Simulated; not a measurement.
Run report: Al30SiN32, geometry relaxation (part 1 of 3)

The run: geometry relaxation of Al30SiN32 (defect cell, 63 atoms in the cell). Method and program: DFT PBE, scalar-relativistic, plane waves, PAW, no spin polarisation.

The structure derives from an entry of the Crystallography Open Database.

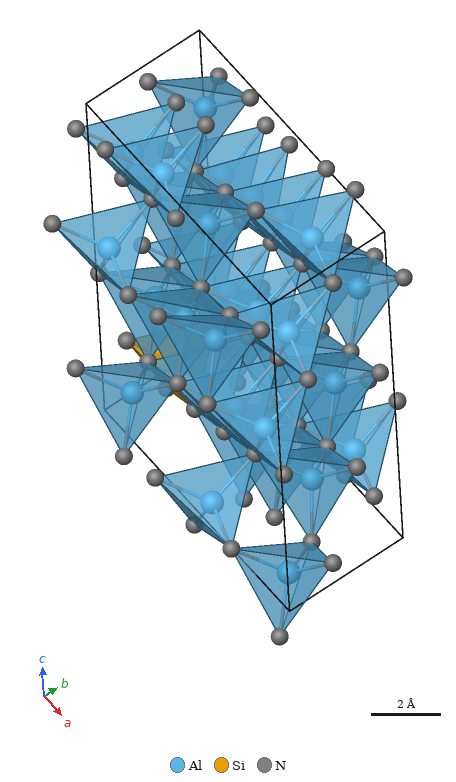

*The input geometry (polyhedral view of the cell of the calculation, seen slightly off an axis; polyhedra are completed across the faces of the cell). An atom can appear more than once, as a periodic image.*

## Input file
```yaml
crystal:
  lattice:
    - [6.2604911354, 5.4217443634, -5.0179604231]
    - [-6.2604911354, -5.4217443634, -5.0179604231]
    - [-6.2604911354, 5.4217443634, 5.0179604231]
  atoms:
    - { symbol: Al, position: [0.9190807325, 0.3765054841, 0.2889882081] }
    - { symbol: Al, position: [0.6666369054, -0.001908647, 0.6675805049] }
    - { symbol: Al, position: [0.9191021281, 0.1298177785, 0.0422647167] }
    - { symbol: Al, position: [0.1653065827, 0.2499921027, 0.4150040795] }
    - { symbol: Al, position: [0.6674387603, 0.7501366039, 0.4169893] }
    - { symbol: Al, position: [0.4129548403, 0.3729753841, 0.7885675285] }
    - { symbol: Al, position: [0.917251524, 0.8752027569, 0.7915599279] }
    - { symbol: Al, position: [0.1668788126, -0.0001869648, 0.1661077343] }
    - { symbol: Al, position: [0.6666418352, 0.4987415118, 0.1682549147] }
    - { symbol: Al, position: [0.4129661227, 0.1240713145, 0.5396689585] }
    - { symbol: Al, position: [0.9172566548, 0.6253777442, 0.5417466785] }
    - { symbol: Al, position: [0.1740528911, 0.7547796963, 0.9189562917] }
    - { symbol: Al, position: [0.419604219, 0.8771987511, 0.2910308262] }
    - { symbol: Al, position: [0.1668731252, 0.5004626609, 0.6667560617] }
    - { symbol: Al, position: [0.4195916566, 0.6282550022, 0.042092945] }
    - { symbol: Al, position: [0.8351780963, 0.3753741857, 0.7114624807] }
    - { symbol: Si, position: [0.0820815814, 0.4958995935, 0.0858640723] }
    - { symbol: Al, position: [0.8338078526, 0.1262165582, 0.4580315846] }
    - { symbol: Al, position: [0.0808338118, 0.2500950029, 0.8321611751] }
    - { symbol: Al, position: [0.3316071848, 0.3748098064, 0.2095025582] }
    - { symbol: Al, position: [0.8338076245, 0.8754662227, 0.2072713879] }
    - { symbol: Al, position: [0.5832514009, 0.4993648098, 0.5835681197] }
    - { symbol: Al, position: [0.082567256, -0.0003569401, 0.5826016697] }
    - { symbol: Al, position: [0.3331941568, 0.127337137, 0.9583359749] }
    - { symbol: Al, position: [0.8352143465, 0.6234383622, 0.959489588] }
    - { symbol: Al, position: [0.5846289853, 0.2509887322, 0.3342374905] }
    - { symbol: Al, position: [0.0808337027, 0.7483495303, 0.3304172323] }
    - { symbol: Al, position: [0.3332063865, 0.8745528708, 0.7055336995] }
    - { symbol: Al, position: [0.5876492749, 0.0038141697, 0.0835192327] }
    - { symbol: Al, position: [0.331599055, 0.6217782071, 0.4564664233] }
    - { symbol: Al, position: [0.5846327168, 0.7500902766, 0.8333206103] }
    - { symbol: "N", position: [0.986328916, 0.5575521426, 0.9284578962] }
    - { symbol: "N", position: [0.2218688923, 0.6782026479, 0.280769418] }
    - { symbol: "N", position: [0.9768407453, 0.3102672598, 0.6669365689] }
    - { symbol: "N", position: [0.2218582525, 0.4407604114, 0.0433492055] }
    - { symbol: "N", position: [0.4761578135, 0.559307205, 0.4165294226] }
    - { symbol: "N", position: [0.9755132728, 0.0591820103, 0.4160150007] }
    - { symbol: "N", position: [0.7282046596, 0.6837581252, 0.7917948856] }
    - { symbol: "N", position: [0.2236657523, 0.1848377984, 0.7914889991] }
    - { symbol: "N", position: [0.4744600897, 0.3102401237, 0.1673907158] }
    - { symbol: "N", position: [0.976843792, 0.809595443, 0.1662617943] }
    - { symbol: "N", position: [0.7282063496, 0.4360921223, 0.544137402] }
    - { symbol: "N", position: [0.2236601119, 0.9318552645, 0.5385008917] }
    - { symbol: "N", position: [0.453441297, 0.0386582942, 0.9144672382] }
    - { symbol: "N", position: [0.7282237277, 0.1869148606, 0.2912166885] }
    - { symbol: "N", position: [0.4744572408, 0.8067496206, 0.6638896208] }
    - { symbol: "N", position: [0.728235631, 0.9367095325, 0.0409925032] }
    - { symbol: "N", position: [0.6378012705, 0.1761943901, 0.6853325034] }
    - { symbol: "N", position: [0.9286829516, 0.3271786972, 0.1012181964] }
    - { symbol: "N", position: [0.6430318606, 0.9337533066, 0.4577473568] }
    - { symbol: "N", position: [0.8933321553, 0.0594349906, 0.8334714912] }
    - { symbol: "N", position: [0.1439322766, 0.1826492034, 0.2082613104] }
    - { symbol: "N", position: [0.6430277278, 0.6849657255, 0.2089574804] }
    - { symbol: "N", position: [0.3906162703, 0.3086485966, 0.5816529159] }
    - { symbol: "N", position: [0.8929310377, 0.8094082044, 0.5832090913] }
    - { symbol: "N", position: [0.1411375396, 0.9328436269, 0.9580827109] }
    - { symbol: "N", position: [0.6378177095, 0.4521987046, 0.9613093838] }
    - { symbol: "N", position: [0.3923828906, 0.0584792317, 0.3315720629] }
    - { symbol: "N", position: [0.8933352475, 0.5595476882, 0.3335940469] }
    - { symbol: "N", position: [0.1411480378, 0.6827511571, 0.7079834703] }
    - { symbol: "N", position: [0.3973103653, 0.8119958813, 0.0850034765] }
    - { symbol: "N", position: [0.1439270355, 0.4353581301, 0.4609742158] }
    - { symbol: "N", position: [0.3923903954, 0.5605042243, 0.8335967749] }
  host:
    lattice:
      - [3.1302455677, 0.0, 0.0]
      - [-1.5651227838, 2.7108721817, 0.0]
      - [0.0, 0.0, 5.0179604231]
    atoms:
      - { symbol: Al, position: [0.3333333333, 0.6666666667, -0.0007713538] }
      - { symbol: Al, position: [0.6666666667, 0.3333333333, 0.4992286462] }
      - { symbol: "N", position: [0.3333333333, 0.6666666667, 0.3807713538] }
      - { symbol: "N", position: [0.6666666667, 0.3333333333, 0.8807713538] }
basis:
  ecutwfc: 420
  xc_grid: 2
kpoints:
  mp_grid: { grid: [2, 2, 2], shift: [0.5, 0.5, 0.5] }
hamiltonian:
  xc: pbe
scf:
  occupations: { method: gaussian, width: 0.01 }
output:
  forces: true
  stress: false
  eigenvalues: true
  charged_corrections:
    defect_position: [0.66705234, 0.25038568, 0.91666667]
    epsilon: [[8.2948, 0.0, 0.0], [0.0, 8.2948, 0.0], [0.0, 0.0, 9.8375]]
  write_density: true
  write_potential: true
  elf: true
  volumetric_format: npy
relax:
  adjacent_minimum: "off"
  f_tol: 0.025
  max_steps: 60
```

Hardware: 8 threads of Intel Xeon @ 2.50GHz (Skylake/Cascade Lake), 189 GiB of memory available, shared host.

Launched with:
```bash
dft run input.yaml --threads 8 --pin off --max-ram 22528MiB --backend cpu --events-out ev --progress --plain --runs-dir out
```

## Output
```
Engine: dft, x86_64-unknown-linux-gnu
Pseudopotentials: kind: paw
Pseudopotential: Al, paw, valence charge 3, recommended cutoff 420 eV (normal), Al.paw
Pseudopotential: Si, paw, valence charge 4, recommended cutoff 420 eV (normal), Si.paw
Pseudopotential: N, paw, valence charge 5, recommended cutoff 420 eV (normal), N.paw
Functional definition: PBE
  parameter kappa = 0.804
  parameter beta = 0.06672455060314922
  exchange = pbe_x(kappa = kappa, mu = beta*pi^2/3)
  correlation = pbe_c(beta = beta)
Crystal: 63 atoms, lattice volume = 681.294 Å³
Basis set: ecut = 420 eV, 13335 PW (Γ), exchange–correlation on 144×144×144 points (8 copies of the dense FFT grid, shifted against one another)
Bands: 190, of which v1, the nominal top of the filled ones, is band 127 counted from 1 (126 counted from 0)
Symmetry: 1 space group operations
Space group: P1 (ITA 1), of the structure as read, at distance tolerance 8.8e-5 Å
k-points: 4 of 8 (time reversal used)
Non-local potential: Al, projectors of the file, l = 0: 2, l = 1: 2, l = 2: 1
Non-local potential: Si, projectors of the file, l = 0: 2, l = 1: 2, l = 2: 2
Non-local potential: N, projectors of the file, l = 0: 2, l = 1: 2, l = 2: 1
PAW form: soft (Blöchl's): semilocal exchange-correlation on the pseudo side does not see the compensation charge
PAW one-centre angular grid: Al, 110 points (default); XC on 64 Gauss nodes
PAW one-centre angular grid: Si, 110 points (default); XC on 64 Gauss nodes
PAW one-centre angular grid: N, 110 points (default); XC on 64 Gauss nodes
Initial density: superposition of atomic densities (neutral atoms: chi_scale 0, normalization atom), corrected by the library's trained network
Initial wavefunctions: pseudopotential atomic-orbital guess
Functional: x = pbe(κ = 0.804, μ = 0.2195149727645171), c = pbe(β = 0.06672455060314922)
SCF iter   1: F=—  HF=-29128.812944 eV  |F-HF|=—  |Δ(HF+E_count)|=         —  Δρ=1.03e-2  dr2=1.56e0  ethr=1.77e-3  ⟨swp⟩=6.0  Hψ=3471  notcnv=0  defer=114
preconditioner: auto → Kerker (q_TF=auto, 2.315 Å⁻¹)  [metal: Δε(μ)=0.004 eV  Ē_g=12.896 eV  σ=0.010 eV  W_gap=0.24  n_scr=148 (ndim 8)  ℏωp=22.7 eV  f_vac=0.000  D(μ)=75.97/eV (n_scr^D=1024)]
SCF iter   2: F=—  HF=-29128.603605 eV  |F-HF|=—  |Δ(HF+E_count)|=   2.09e-1  Δρ=5.31e-3  dr2=6.62e-1  ethr=6.16e-4  ⟨swp⟩=2.0  Hψ=882  notcnv=0  defer=185
preconditioner: auto → Resta (q_TF=auto, 2.315 Å⁻¹)  ε∞=4.1  [insulator: Δε(μ)=0.022 eV  Ē_g=12.897 eV  σ=0.010 eV  W_gap=0.86  n_scr=148 (ndim 8)  ℏωp=22.7 eV  f_vac=0.000  D(μ)=28.27/eV (n_scr^D=236)  ε∞_Penn≈4.1]
SCF iter   3: F=—  HF=-29128.492118 eV  |F-HF|=—  |Δ(HF+E_count)|=   1.11e-1  Δρ=1.76e-2  dr2=3.47e0  ethr=2.61e-4  ⟨swp⟩=2.5  Hψ=965  notcnv=0  defer=217  recentre
SCF iter   4: F=—  HF=-29128.455375 eV  |F-HF|=—  |Δ(HF+E_count)|=   3.67e-2  Δρ=9.76e-3  dr2=9.63e-1  ethr=2.61e-4  ⟨swp⟩=1.2  Hψ=877  notcnv=0  defer=218
SCF iter   5: F=—  HF=-29128.455560 eV  |F-HF|=—  |Δ(HF+E_count)|=   1.85e-4  Δρ=2.80e-3  dr2=9.57e-2  ethr=2.61e-4  ⟨swp⟩=2.0  Hψ=546  notcnv=0  defer=218
SCF iter   6: F=—  HF=-29128.440291 eV  |F-HF|=—  |Δ(HF+E_count)|=   1.53e-2  Δρ=2.13e-3  dr2=4.74e-2  ethr=3.77e-5  ⟨swp⟩=2.0  Hψ=588  notcnv=0  defer=218
SCF iter   7: F=—  HF=-29128.438432 eV  |F-HF|=—  |Δ(HF+E_count)|=   1.86e-3  Δρ=2.36e-3  dr2=6.29e-2  ethr=1.87e-5  ⟨swp⟩=1.0  Hψ=714  notcnv=0  defer=218
SCF iter   8: F=—  HF=-29128.436593 eV  |F-HF|=—  |Δ(HF+E_count)|=   1.84e-3  Δρ=4.46e-4  dr2=3.19e-3  ethr=1.87e-5  ⟨swp⟩=1.0  Hψ=542  notcnv=0  defer=218
SCF iter   9: F=—  HF=-29128.436084 eV  |F-HF|=—  |Δ(HF+E_count)|=   5.09e-4  Δρ=3.12e-4  dr2=1.08e-3  ethr=1.26e-6  ⟨swp⟩=2.0  Hψ=652  notcnv=0  defer=218
SCF iter  10: F=—  HF=-29128.436047 eV  |F-HF|=—  |Δ(HF+E_count)|=   3.78e-5  Δρ=1.38e-4  dr2=2.38e-4  ethr=4.27e-7  ⟨swp⟩=1.2  Hψ=626  notcnv=0  defer=218
SCF iter  11: F=—  HF=-29128.436045 eV  |F-HF|=—  |Δ(HF+E_count)|=   1.27e-6  Δρ=8.43e-5  dr2=9.31e-5  ethr=9.36e-8  ⟨swp⟩=1.0  Hψ=542  notcnv=0  defer=218
SCF iter  12: F=—  HF=-29128.436045 eV  |F-HF|=—  |Δ(HF+E_count)|=   4.29e-7  Δρ=4.26e-5  dr2=2.59e-5  ethr=3.66e-8  ⟨swp⟩=1.0  Hψ=542  notcnv=0  defer=218
SCF iter  13: F=-29128.436038 eV  HF=-29128.436045 eV  |F-HF|=6.48e-6  |Δ(HF+E_count)|=   2.53e-7  Δρ=2.17e-5  dr2=6.94e-6  ethr=6.15e-9  ⟨swp⟩=22.0  Hψ=6702  notcnv=0
SCF 1 converged in 13 iterations: F = -29128.436038 eV  dr2 = 6.94e-6
  greatest PAW one-centre occupation: 0.799 electrons in one spin orbital (limit 2), on the N atom at site 43 (counted from 0), in its partial waves of l = 0
relax step   1: F+E_penalty+E_count = -29128.43603814 eV  Δ(F+E_penalty+E_count) = +0.000e0 eV  max|allowed force component| = 2.558e-1 eV/Å  Δτ_max = 0.0000 Å  (13 SCF iters, dr2 threshold 1.56e-5 eV, accepted)
Initial density: handed on by an earlier stage of this run
Initial wavefunctions: those handed on with the density
iter 1 solved again at ethr=1.05e-3 eV; its pass at ethr=3.10e-3 eV (dr2=2.65e0 eV) is discarded
SCF iter   1: F=—  HF=-29128.471725 eV  |F-HF|=—  |Δ(HF+E_count)|=         —  Δρ=1.45e-2  dr2=2.66e0  ethr=1.05e-3  ⟨swp⟩=1.0  Hψ=1792  notcnv=0  defer=214
preconditioner: auto → Resta (q_TF=auto, 2.315 Å⁻¹)  ε∞=4.1  [insulator: Δε(μ)=0.020 eV  Ē_g=12.884 eV  σ=0.010 eV  W_gap=0.54  n_scr=148 (ndim 8)  ℏωp=22.7 eV  f_vac=0.000  D(μ)=80.32/eV (n_scr^D=1128)  ε∞_Penn≈4.1]
SCF iter   2: F=—  HF=-29128.490443 eV  |F-HF|=—  |Δ(HF+E_count)|=   1.87e-2  Δρ=8.33e-3  dr2=5.25e-1  ethr=1.05e-3  ⟨swp⟩=1.0  Hψ=543  notcnv=0  defer=214
SCF iter   3: F=—  HF=-29128.468061 eV  |F-HF|=—  |Δ(HF+E_count)|=   2.24e-2  Δρ=4.99e-3  dr2=2.00e-1  ethr=2.07e-4  ⟨swp⟩=1.5  Hψ=545  notcnv=0  defer=217
SCF iter   4: F=—  HF=-29128.461091 eV  |F-HF|=—  |Δ(HF+E_count)|=   6.97e-3  Δρ=4.05e-3  dr2=1.65e-1  ethr=7.89e-5  ⟨swp⟩=1.0  Hψ=543  notcnv=0  defer=217
SCF iter   5: F=—  HF=-29128.458590 eV  |F-HF|=—  |Δ(HF+E_count)|=   2.50e-3  Δρ=3.14e-3  dr2=1.04e-1  ethr=6.49e-5  ⟨swp⟩=1.0  Hψ=543  notcnv=0  defer=217
SCF iter   6: F=—  HF=-29128.453841 eV  |F-HF|=—  |Δ(HF+E_count)|=   4.75e-3  Δρ=1.77e-3  dr2=4.04e-2  ethr=4.11e-5  ⟨swp⟩=1.0  Hψ=543  notcnv=0  defer=217
SCF iter   7: F=—  HF=-29128.451463 eV  |F-HF|=—  |Δ(HF+E_count)|=   2.38e-3  Δρ=1.43e-3  dr2=2.65e-2  ethr=1.59e-5  ⟨swp⟩=1.0  Hψ=628  notcnv=0  defer=217
SCF iter   8: F=—  HF=-29128.450032 eV  |F-HF|=—  |Δ(HF+E_count)|=   1.43e-3  Δρ=1.72e-3  dr2=3.68e-2  ethr=1.04e-5  ⟨swp⟩=1.0  Hψ=626  notcnv=0  defer=217
SCF iter   9: F=—  HF=-29128.449331 eV  |F-HF|=—  |Δ(HF+E_count)|=   7.00e-4  Δρ=1.07e-3  dr2=1.42e-2  ethr=1.04e-5  ⟨swp⟩=1.0  Hψ=630  notcnv=0  defer=217
SCF iter  10: F=—  HF=-29128.449137 eV  |F-HF|=—  |Δ(HF+E_count)|=   1.94e-4  Δρ=3.35e-4  dr2=1.43e-3  ethr=5.61e-6  ⟨swp⟩=1.0  Hψ=543  notcnv=0  defer=217
SCF iter  11: F=—  HF=-29128.448851 eV  |F-HF|=—  |Δ(HF+E_count)|=   2.87e-4  Δρ=3.93e-4  dr2=1.97e-3  ethr=5.62e-7  ⟨swp⟩=2.0  Hψ=597  notcnv=0  defer=217
SCF iter  12: F=—  HF=-29128.448757 eV  |F-HF|=—  |Δ(HF+E_count)|=   9.39e-5  Δρ=4.26e-5  dr2=2.45e-5  ethr=5.62e-7  ⟨swp⟩=2.0  Hψ=548  notcnv=0  defer=217
SCF iter  13: F=—  HF=-29128.448759 eV  |F-HF|=—  |Δ(HF+E_count)|=   2.57e-6  Δρ=8.49e-5  dr2=9.13e-5  ethr=9.65e-9  ⟨swp⟩=1.8  Hψ=546  notcnv=0  defer=217
SCF iter  14: F=—  HF=-29128.448758 eV  |F-HF|=—  |Δ(HF+E_count)|=   1.43e-6  Δρ=6.06e-5  dr2=4.89e-5  ethr=9.65e-9  ⟨swp⟩=2.0  Hψ=565  notcnv=0  defer=217
SCF iter  15: F=-29128.448753 eV  HF=-29128.448756 eV  |F-HF|=3.27e-6  |Δ(HF+E_count)|=   1.64e-6  Δρ=1.58e-5  dr2=3.55e-6  ethr=1.61e-9  ⟨swp⟩=16.2  Hψ=6008  notcnv=0
SCF 2 converged in 15 iterations: F = -29128.448753 eV  dr2 = 3.55e-6
[... from here on the iterations of each SCF are left out, up to the last one ...]
relax step   2: F+E_penalty+E_count = -29128.44875281 eV  Δ(F+E_penalty+E_count) = -1.271e-2 eV  max|allowed force component| = 1.624e-1 eV/Å  Δτ_max = 0.0105 Å  (15 SCF iters, dr2 threshold 4.09e-6 eV, accepted)
preconditioner: auto → Kerker (q_TF=auto, 2.315 Å⁻¹)  [metal: Δε(μ)=0.008 eV  Ē_g=12.904 eV  σ=0.010 eV  W_gap=0.41  n_scr=148 (ndim 8)  ℏωp=22.7 eV  f_vac=0.000  D(μ)=53.19/eV (n_scr^D=602)]
preconditioner: auto → Resta (q_TF=auto, 2.315 Å⁻¹)  ε∞=4.1  [insulator: Δε(μ)=0.026 eV  Ē_g=12.904 eV  σ=0.010 eV  W_gap=0.93  n_scr=148 (ndim 8)  ℏωp=22.7 eV  f_vac=0.000  D(μ)=14.07/eV (n_scr^D=70)  ε∞_Penn≈4.1]
SCF 3 converged in 22 iterations: F = -29128.455151 eV  dr2 = 9.28e-8
```
